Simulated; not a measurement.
# SiH₄ (singlet): B3LYP, BHLYP, wB97X-V over a scan of the distance H1–H2 along a hydrogen transfer, cc-pVTZ

Aim: run SiH₄ (singlet) with these functionals over a scan of the distance H1–H2 along a hydrogen transfer, and hold them against the top wave-function level at the same points.

Method: cc-pVTZ, all electrons in the functionals; program: unnamed code, Gaussian basis.

Plan: B3LYP, BHLYP, wB97X-V, at 0.693 Å; 0.745 Å; 0.838 Å; 0.930 Å; 1.023 Å; 1.116 Å; 1.209 Å; 1.301 Å; 1.394 Å.

8 further runs of the same task are left out: 1 for a mislabelled method, 6 that didn't finish, 1 set aside as unsound or not needed.

## Step 1: The system

The geometry derives from fragments relaxed apart (PBE0/def2-TZVP) and kept rigid, so it is no stationary point. A hydrogen atom is moved between rigid fragments.

5 atoms, charge 0, spin multiplicity 1.

Atoms are counted from 1 here; the program's logs count them from 0.

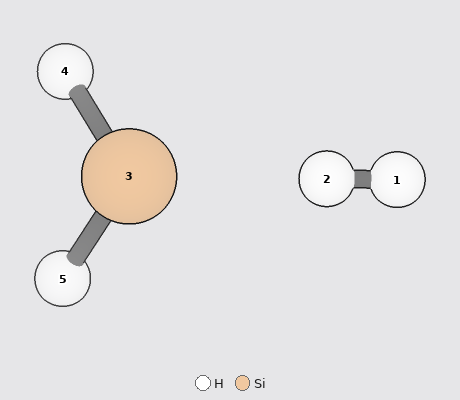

The geometry (hydrogen white, silicon light orange); atoms are numbered from 1 in the order of the file.

Coordinates:

| atom | x (Å) | y (Å) | z (Å) |
| --- | --- | --- | --- |
| H1 | -2.7179 | 0.0549 | 0.0000 |
| H2 | -1.9729 | 0.0549 | 0.0000 |
| Si3 | 0.1161 | 0.0549 | 0.0000 |
| H4 | 0.7283 | -0.8194 | 1.0900 |
| H5 | 0.7283 | -0.8194 | -1.0900 |

No dispersion term is added; wB97X-V holds VV10 nonlocal correlation. B3LYP takes the VWN-RPA correlation.

The geometry shown and the zero of energy belong to the point 0.745 Å. The yardstick, UCCSD(T), and other wave-function levels (R restricted, U unrestricted, valence and pair active spaces) come from earlier runs.

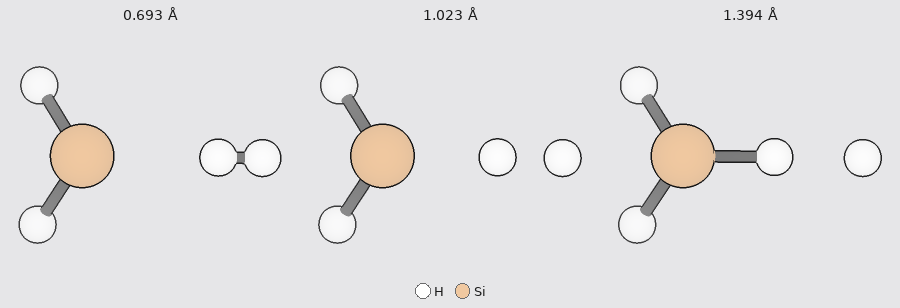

Three points of the scan; sticks are drawn by distance.

## Step 2: B3LYP, 0.693 Å

in.yaml reads:

```yaml
crystal:
  periodic: [false, false, false]
  atoms:
    - {symbol: H, position_ang: [-2.716293, 0.054876, 0.000000]}
    - {symbol: H, position_ang: [-2.023293, 0.054876, 0.000000]}
    - {symbol: Si, position_ang: [0.117707, 0.054876, 0.000000]}
    - {symbol: H, position_ang: [0.729887, -0.819409, 1.090012]}
    - {symbol: H, position_ang: [0.729887, -0.819409, -1.090012]}
basis:
  gaussian: {orbitals: cc-pVTZ}
magnetization: {spin_polarized: true, initial_magnetization: 0}
hamiltonian: {xc: {name: B3LYP}}
```

Run with:

```console
$ dft run in.yaml --threads 1 --pin off --events-out ev --progress --plain --max-ram 2393MiB
```

What it wrote (excerpt; [...] marks lines left out):

```text
Functional definition: B3LYP
  name "B3LYP"
  cite "Stephens, Devlin, Chabalowski & Frisch, J. Phys. Chem. 98, 11623 (1994) doi:10.1021/j100096a001"
  cite "Becke, Phys. Rev. A 38, 3098 (1988) doi:10.1103/PhysRevA.38.3098"
  cite "Lee, Yang & Parr, Phys. Rev. B 37, 785 (1988) doi:10.1103/PhysRevB.37.785"
  cite "Vosko, Wilk & Nusair, Can. J. Phys. 58, 1200 (1980) doi:10.1139/p80-159"
[...]
524 factors; their error is unknown
[...]
mean field -7940.65068465 eV, -291.8135302944 hartree, gradient 2.3e-5 eV, S^2 0.000000; 1 other end points of the search recorded, 0 dependent functions left out
reference -7940.65089926 eV, -291.8135381812 hartree; 9, 9 occupied and 81, 81 virtual orbitals, 524 factors
Total energy: -7940.65089926 eV, -291.8135381812 hartree
```

It took 2.2 s on 1 thread of Arm Neoverse V2, shared host.

From the report: ⟨S²⟩ of the determinant 0.000 (pure singlet: 0.00).

## Step 3: B3LYP, 0.745 Å

in.yaml reads:

```yaml
crystal:
  periodic: [false, false, false]
  atoms:
    - {symbol: H, position_ang: [-2.717925, 0.054876, 0.000000]}
    - {symbol: H, position_ang: [-1.972925, 0.054876, 0.000000]}
    - {symbol: Si, position_ang: [0.116075, 0.054876, 0.000000]}
    - {symbol: H, position_ang: [0.728255, -0.819409, 1.090012]}
    - {symbol: H, position_ang: [0.728255, -0.819409, -1.090012]}
basis:
  gaussian: {orbitals: cc-pVTZ}
magnetization: {spin_polarized: true, initial_magnetization: 0}
hamiltonian: {xc: {name: B3LYP}}
```

Launched as before.

What it wrote (excerpt; [...] marks lines left out):

```text
Functional definition: B3LYP
  name "B3LYP"
  cite "Stephens, Devlin, Chabalowski & Frisch, J. Phys. Chem. 98, 11623 (1994) doi:10.1021/j100096a001"
  cite "Becke, Phys. Rev. A 38, 3098 (1988) doi:10.1103/PhysRevA.38.3098"
  cite "Lee, Yang & Parr, Phys. Rev. B 37, 785 (1988) doi:10.1103/PhysRevB.37.785"
  cite "Vosko, Wilk & Nusair, Can. J. Phys. 58, 1200 (1980) doi:10.1139/p80-159"
[...]
524 factors; their error is unknown
[...]
mean field -7940.70312630 eV, -291.8154574898 hartree, gradient 2.2e-5 eV, S^2 0.000000; 1 other end points of the search recorded, 0 dependent functions left out
reference -7940.70334263 eV, -291.8154654396 hartree; 9, 9 occupied and 81, 81 virtual orbitals, 524 factors
Total energy: -7940.70334263 eV, -291.8154654396 hartree
```

It took 2.2 s on 1 thread of Arm Neoverse V2, shared host.

From the report: ⟨S²⟩ of the determinant 0.000 (pure singlet: 0.00).

## Step 4: B3LYP, 0.838 Å

in.yaml reads:

```yaml
crystal:
  periodic: [false, false, false]
  atoms:
    - {symbol: H, position_ang: [-2.720844, 0.054876, 0.000000]}
    - {symbol: H, position_ang: [-1.882844, 0.054876, 0.000000]}
    - {symbol: Si, position_ang: [0.113156, 0.054876, 0.000000]}
    - {symbol: H, position_ang: [0.725337, -0.819409, 1.090012]}
    - {symbol: H, position_ang: [0.725337, -0.819409, -1.090012]}
basis:
  gaussian: {orbitals: cc-pVTZ}
magnetization: {spin_polarized: true, initial_magnetization: 0}
hamiltonian: {xc: {name: B3LYP}}
```

Same command.

What it wrote (excerpt; [...] marks lines left out):

```text
Functional definition: B3LYP
  name "B3LYP"
  cite "Stephens, Devlin, Chabalowski & Frisch, J. Phys. Chem. 98, 11623 (1994) doi:10.1021/j100096a001"
  cite "Becke, Phys. Rev. A 38, 3098 (1988) doi:10.1103/PhysRevA.38.3098"
  cite "Lee, Yang & Parr, Phys. Rev. B 37, 785 (1988) doi:10.1103/PhysRevB.37.785"
  cite "Vosko, Wilk & Nusair, Can. J. Phys. 58, 1200 (1980) doi:10.1139/p80-159"
[...]
524 factors; their error is unknown
[...]
mean field -7940.59221469 eV, -291.8113815630 hartree, gradient 3.9e-6 eV, S^2 0.000000; 1 other end points of the search recorded, 0 dependent functions left out
reference -7940.59243019 eV, -291.8113894825 hartree; 9, 9 occupied and 81, 81 virtual orbitals, 524 factors
Total energy: -7940.59243019 eV, -291.8113894825 hartree
```

Wall time 3 s (1 thread of Arm Neoverse V2, shared host).

From the report: ⟨S²⟩ of the determinant 0.000 (pure singlet: 0.00).

From 0.745 Å: +0.111 eV.

## Step 5: B3LYP, 0.930 Å

in.yaml reads:

```yaml
crystal:
  periodic: [false, false, false]
  atoms:
    - {symbol: H, position_ang: [-2.723731, 0.054876, 0.000000]}
    - {symbol: H, position_ang: [-1.793731, 0.054876, 0.000000]}
    - {symbol: Si, position_ang: [0.110269, 0.054876, 0.000000]}
    - {symbol: H, position_ang: [0.722449, -0.819409, 1.090012]}
    - {symbol: H, position_ang: [0.722449, -0.819409, -1.090012]}
basis:
  gaussian: {orbitals: cc-pVTZ}
magnetization: {spin_polarized: true, initial_magnetization: 0}
hamiltonian: {xc: {name: B3LYP}}
```

Launched as before.

What it wrote (excerpt; [...] marks lines left out):

```text
Functional definition: B3LYP
  name "B3LYP"
  cite "Stephens, Devlin, Chabalowski & Frisch, J. Phys. Chem. 98, 11623 (1994) doi:10.1021/j100096a001"
  cite "Becke, Phys. Rev. A 38, 3098 (1988) doi:10.1103/PhysRevA.38.3098"
  cite "Lee, Yang & Parr, Phys. Rev. B 37, 785 (1988) doi:10.1103/PhysRevB.37.785"
  cite "Vosko, Wilk & Nusair, Can. J. Phys. 58, 1200 (1980) doi:10.1139/p80-159"
[...]
524 factors; their error is unknown
[...]
mean field -7940.34323605 eV, -291.8022317670 hartree, gradient 7.2e-6 eV, S^2 0.000000; 1 other end points of the search recorded, 0 dependent functions left out
reference -7940.34344650 eV, -291.8022395007 hartree; 9, 9 occupied and 81, 81 virtual orbitals, 524 factors
Total energy: -7940.34344650 eV, -291.8022395007 hartree
```

It took 2.6 s on 1 thread of Arm Neoverse V2, shared host.

From the report: ⟨S²⟩ of the determinant 0.000 (pure singlet: 0.00).

From 0.745 Å: +0.360 eV.

## Step 6: B3LYP, 1.023 Å

in.yaml reads:

```yaml
crystal:
  periodic: [false, false, false]
  atoms:
    - {symbol: H, position_ang: [-2.726650, 0.054876, 0.000000]}
    - {symbol: H, position_ang: [-1.703650, 0.054876, 0.000000]}
    - {symbol: Si, position_ang: [0.107350, 0.054876, 0.000000]}
    - {symbol: H, position_ang: [0.719531, -0.819409, 1.090012]}
    - {symbol: H, position_ang: [0.719531, -0.819409, -1.090012]}
basis:
  gaussian: {orbitals: cc-pVTZ}
magnetization: {spin_polarized: true, initial_magnetization: 0}
hamiltonian: {xc: {name: B3LYP}}
```

Same command.

What it wrote (excerpt; [...] marks lines left out):

```text
Functional definition: B3LYP
  name "B3LYP"
  cite "Stephens, Devlin, Chabalowski & Frisch, J. Phys. Chem. 98, 11623 (1994) doi:10.1021/j100096a001"
  cite "Becke, Phys. Rev. A 38, 3098 (1988) doi:10.1103/PhysRevA.38.3098"
  cite "Lee, Yang & Parr, Phys. Rev. B 37, 785 (1988) doi:10.1103/PhysRevB.37.785"
  cite "Vosko, Wilk & Nusair, Can. J. Phys. 58, 1200 (1980) doi:10.1139/p80-159"
[...]
524 factors; their error is unknown
[...]
mean field -7940.03877761 eV, -291.7910431257 hartree, gradient 5.6e-6 eV, S^2 0.024299; 3 other end points of the search recorded, 0 dependent functions left out
reference -7940.03898236 eV, -291.7910506498 hartree; 9, 9 occupied and 81, 81 virtual orbitals, 524 factors
Total energy: -7940.03898236 eV, -291.7910506498 hartree
```

Run time: 4.7 s. Hardware: 1 thread of Arm Neoverse V2, shared host.

From the report: ⟨S²⟩ of the determinant 0.024 (pure singlet: 0.00).

From 0.745 Å: +0.664 eV.

## Step 7: B3LYP, 1.116 Å

in.yaml reads:

```yaml
crystal:
  periodic: [false, false, false]
  atoms:
    - {symbol: H, position_ang: [-2.729568, 0.054876, 0.000000]}
    - {symbol: H, position_ang: [-1.613568, 0.054876, 0.000000]}
    - {symbol: Si, position_ang: [0.104432, 0.054876, 0.000000]}
    - {symbol: H, position_ang: [0.716612, -0.819409, 1.090012]}
    - {symbol: H, position_ang: [0.716612, -0.819409, -1.090012]}
basis:
  gaussian: {orbitals: cc-pVTZ}
magnetization: {spin_polarized: true, initial_magnetization: 0}
hamiltonian: {xc: {name: B3LYP}}
```

Launched as before.

What it wrote (excerpt; [...] marks lines left out):

```text
Functional definition: B3LYP
  name "B3LYP"
  cite "Stephens, Devlin, Chabalowski & Frisch, J. Phys. Chem. 98, 11623 (1994) doi:10.1021/j100096a001"
  cite "Becke, Phys. Rev. A 38, 3098 (1988) doi:10.1103/PhysRevA.38.3098"
  cite "Lee, Yang & Parr, Phys. Rev. B 37, 785 (1988) doi:10.1103/PhysRevB.37.785"
  cite "Vosko, Wilk & Nusair, Can. J. Phys. 58, 1200 (1980) doi:10.1139/p80-159"
[...]
524 factors; their error is unknown
[...]
mean field -7939.76040482 eV, -291.7808131144 hartree, gradient 1.4e-5 eV, S^2 0.292994; 3 other end points of the search recorded, 0 dependent functions left out
reference -7939.76060702 eV, -291.7808205450 hartree; 9, 9 occupied and 81, 81 virtual orbitals, 524 factors
Total energy: -7939.76060702 eV, -291.7808205450 hartree
```

Wall time 3.5 s (1 thread of Arm Neoverse V2, shared host).

From the report: ⟨S²⟩ of the determinant 0.293 (pure singlet: 0.00).

From 0.745 Å: +0.943 eV.

## Step 8: B3LYP, 1.209 Å

in.yaml reads:

```yaml
crystal:
  periodic: [false, false, false]
  atoms:
    - {symbol: H, position_ang: [-2.732487, 0.054876, 0.000000]}
    - {symbol: H, position_ang: [-1.523487, 0.054876, 0.000000]}
    - {symbol: Si, position_ang: [0.101513, 0.054876, 0.000000]}
    - {symbol: H, position_ang: [0.713693, -0.819409, 1.090012]}
    - {symbol: H, position_ang: [0.713693, -0.819409, -1.090012]}
basis:
  gaussian: {orbitals: cc-pVTZ}
magnetization: {spin_polarized: true, initial_magnetization: 0}
hamiltonian: {xc: {name: B3LYP}}
```

Same command.

What it wrote (excerpt; [...] marks lines left out):

```text
Functional definition: B3LYP
  name "B3LYP"
  cite "Stephens, Devlin, Chabalowski & Frisch, J. Phys. Chem. 98, 11623 (1994) doi:10.1021/j100096a001"
  cite "Becke, Phys. Rev. A 38, 3098 (1988) doi:10.1103/PhysRevA.38.3098"
  cite "Lee, Yang & Parr, Phys. Rev. B 37, 785 (1988) doi:10.1103/PhysRevB.37.785"
  cite "Vosko, Wilk & Nusair, Can. J. Phys. 58, 1200 (1980) doi:10.1139/p80-159"
[...]
524 factors; their error is unknown
[...]
mean field -7939.55821876 eV, -291.7733829135 hartree, gradient 1.9e-5 eV, S^2 0.525597; 3 other end points of the search recorded, 0 dependent functions left out
reference -7939.55842135 eV, -291.7733903587 hartree; 9, 9 occupied and 81, 81 virtual orbitals, 524 factors
Total energy: -7939.55842135 eV, -291.7733903587 hartree
```

Wall time 4.7 s (1 thread of Arm Neoverse V2, shared host).

From the report: ⟨S²⟩ of the determinant 0.526 (pure singlet: 0.00). The determinant is far from a pure spin state, so its energy mixes those of several spin states (harmless only where they are near-degenerate, as at dissociation).

From 0.745 Å: +1.145 eV.

## Step 9: B3LYP, 1.301 Å

in.yaml reads:

```yaml
crystal:
  periodic: [false, false, false]
  atoms:
    - {symbol: H, position_ang: [-2.735374, 0.054876, 0.000000]}
    - {symbol: H, position_ang: [-1.434374, 0.054876, 0.000000]}
    - {symbol: Si, position_ang: [0.098626, 0.054876, 0.000000]}
    - {symbol: H, position_ang: [0.710806, -0.819409, 1.090012]}
    - {symbol: H, position_ang: [0.710806, -0.819409, -1.090012]}
basis:
  gaussian: {orbitals: cc-pVTZ}
magnetization: {spin_polarized: true, initial_magnetization: 0}
hamiltonian: {xc: {name: B3LYP}}
```

The command is unchanged.

What it wrote (excerpt; [...] marks lines left out):

```text
Functional definition: B3LYP
  name "B3LYP"
  cite "Stephens, Devlin, Chabalowski & Frisch, J. Phys. Chem. 98, 11623 (1994) doi:10.1021/j100096a001"
  cite "Becke, Phys. Rev. A 38, 3098 (1988) doi:10.1103/PhysRevA.38.3098"
  cite "Lee, Yang & Parr, Phys. Rev. B 37, 785 (1988) doi:10.1103/PhysRevB.37.785"
  cite "Vosko, Wilk & Nusair, Can. J. Phys. 58, 1200 (1980) doi:10.1139/p80-159"
[...]
524 factors; their error is unknown
[...]
mean field -7939.40900903 eV, -291.7678995570 hartree, gradient 2.1e-5 eV, S^2 0.690929; 3 other end points of the search recorded, 0 dependent functions left out
reference -7939.40921250 eV, -291.7679070346 hartree; 9, 9 occupied and 81, 81 virtual orbitals, 524 factors
Total energy: -7939.40921250 eV, -291.7679070346 hartree
```

It took 4.4 s on 1 thread of Arm Neoverse V2, shared host.

From the report: ⟨S²⟩ of the determinant 0.691 (pure singlet: 0.00). The determinant is far from a pure spin state, so its energy mixes those of several spin states (harmless only where they are near-degenerate, as at dissociation).

From 0.745 Å: +1.294 eV.

## Step 10: B3LYP, 1.394 Å

in.yaml reads:

```yaml
crystal:
  periodic: [false, false, false]
  atoms:
    - {symbol: H, position_ang: [-2.738293, 0.054876, 0.000000]}
    - {symbol: H, position_ang: [-1.344293, 0.054876, 0.000000]}
    - {symbol: Si, position_ang: [0.095707, 0.054876, 0.000000]}
    - {symbol: H, position_ang: [0.707888, -0.819409, 1.090012]}
    - {symbol: H, position_ang: [0.707888, -0.819409, -1.090012]}
basis:
  gaussian: {orbitals: cc-pVTZ}
magnetization: {spin_polarized: true, initial_magnetization: 0}
hamiltonian: {xc: {name: B3LYP}}
```

The command is unchanged.

What it wrote (excerpt; [...] marks lines left out):

```text
Functional definition: B3LYP
  name "B3LYP"
  cite "Stephens, Devlin, Chabalowski & Frisch, J. Phys. Chem. 98, 11623 (1994) doi:10.1021/j100096a001"
  cite "Becke, Phys. Rev. A 38, 3098 (1988) doi:10.1103/PhysRevA.38.3098"
  cite "Lee, Yang & Parr, Phys. Rev. B 37, 785 (1988) doi:10.1103/PhysRevB.37.785"
  cite "Vosko, Wilk & Nusair, Can. J. Phys. 58, 1200 (1980) doi:10.1139/p80-159"
[...]
524 factors; their error is unknown
[...]
mean field -7939.24010418 eV, -291.7616924182 hartree, gradient 2.5e-5 eV, S^2 0.800275; 3 other end points of the search recorded, 0 dependent functions left out
reference -7939.24030816 eV, -291.7616999145 hartree; 9, 9 occupied and 81, 81 virtual orbitals, 524 factors
Total energy: -7939.24030816 eV, -291.7616999145 hartree
```

It took 3.9 s on 1 thread of Arm Neoverse V2, shared host.

From the report: ⟨S²⟩ of the determinant 0.800 (pure singlet: 0.00). The determinant is far from a pure spin state, so its energy mixes those of several spin states (harmless only where they are near-degenerate, as at dissociation).

From 0.745 Å: +1.463 eV.

(Continued in part 2 of 3.)
